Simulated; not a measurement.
# KTaO₃: density of states by element and shell

KTaO₃ in the cubic space group Pm3̄m, with a = 3.988 Å. A PBE calculation by the program (a plane-wave cutoff of 420 eV and 6 × 6 × 6 k-points); the density of states was taken on 12 × 12 × 12 k-points. Zero is the top of the valence band.

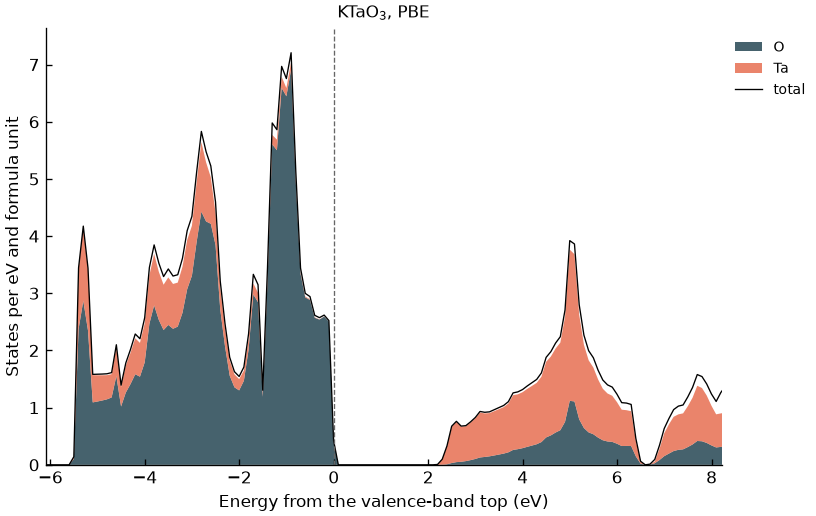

At the top of the valence band, within 1 eV of its edge, the states are nearly all O 2p (97 %). Above the gap of 2.2 eV, the first 1.5 eV of empty states are mostly Ta 5d (85 %) with O 2p (13 %). The upper valence band spans 5.5 eV and holds 18 electrons per formula unit. The tallest filled peak in the plot stands near −0.9 eV and is nearly all O 2p (95 %).

PBE as a rule gives too small a gap. Spin–orbit coupling is left out; with Ta it would split and shift some states.

Cost of the run (SCF, bands and DOS, PBE, spin-polarised, KTaO3, 5 atoms, k-mesh 6×6×6, cutoff 420 eV, dense mesh 12×12×12): 15 s of wall time on 4 threads of Arm Neoverse N1, shared host.
